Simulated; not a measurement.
The compound is Cs2ThCl6 (P-3m1).

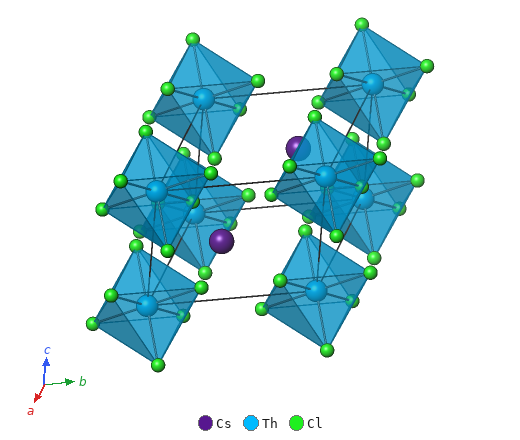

The structure (caesium purple, thorium blue, chlorine green). Some periodic images of atoms are drawn too.

The structure is trigonal, space group P-3m1 (No. 164). Conventional cell: a = 7.614 Å, b = 7.614 Å, c = 6.038 Å, α = 90.00°, β = 90.00°, γ = 120.00°. Nearest to Cs lie 12 Cl at 3.62 to 3.81 Å. Nearest to Th lie 6 Cl at 2.81 Å. Nearest to Cl lie 1 Th at 2.81 Å and 4 Cs at 3.62 to 3.81 Å. Farther neighbours and most contacts between anions are not listed.

```xyz
9
Lattice="0.0000 -5.3839 5.3839 5.3839 0.0000 -5.3839 3.4860 3.4860 3.4860" Properties=species:S:1:pos:R:3 pbc="T T T"
Cs    6.2038    0.8199    0.8199
Cs    2.6661   -2.7178    2.6661
Th    0.0000    0.0000    0.0000
Cl    5.3180   -0.0659   -2.5748
Cl    2.8091   -0.0659   -0.0659
Cl    5.3180   -2.5748   -0.0659
Cl    3.5520   -1.8320    6.0609
Cl    3.5520    0.6769    3.5520
Cl    6.0609   -1.8320    3.5520
```

The cell and positions come from the Crystallography Open Database and are kept as given unless a step says otherwise. The program's search for lower electronic states was switched off, so nothing shows that the state found is the lowest. Spin-orbit coupling is left out unless a run names it. PAW set soft_2, made with PBE.

A constrained-RPA run (non-magnetic LDA; Th f + anion p, bands v18 to c7, 3×3×2 mesh, medium accuracy) builds 25 functions on bands 6.6 eV wide, with 36.0 electrons in the window. The bare on-site interaction is 15.7 eV and the bare J 0.44 eV.

Q: Estimate U, U′ and J.

On the Th f shell, U = 6.81 eV (44 % of the bare value), U′ = 6.11 eV, J = 0.33 eV.

The parent state is non-magnetic and the interaction static (zero frequency); U depends on the window and the orbitals, so it belongs to this model alone. Spin-orbit coupling, which is strong for atoms this heavy, is left out. A window that holds the anion p bands defines a model with explicit ligands; its U belongs to that model and is not the U of DFT+U. Coarse meshes can leave U off its limit, most where the target bands are metallic.

Run time: 8.4 min on 8 threads of Arm Neoverse V2, shared host (SCF and constrained RPA, LDA, Cs2ThCl6, 9 atoms, k-mesh 6×6×4, cutoff 420 eV, screening k-mesh 3×3×2).

[Paths, hosts, dates, memory and timing lines, banners, echoed tables and standing remarks are left out of the program output.]

[Logs are printed without paths, hosts, clocks, repeated set-up lines and the standing remarks that a program may print on its own settings, such as how far it seeks lower states.]

[Runs of the session that timed out or met a known fault of the program may be left out.]

[Hosts, paths, dates, database ids (printed as entryN), source tags and the programs' standing remarks are cut or masked in the printed files.]
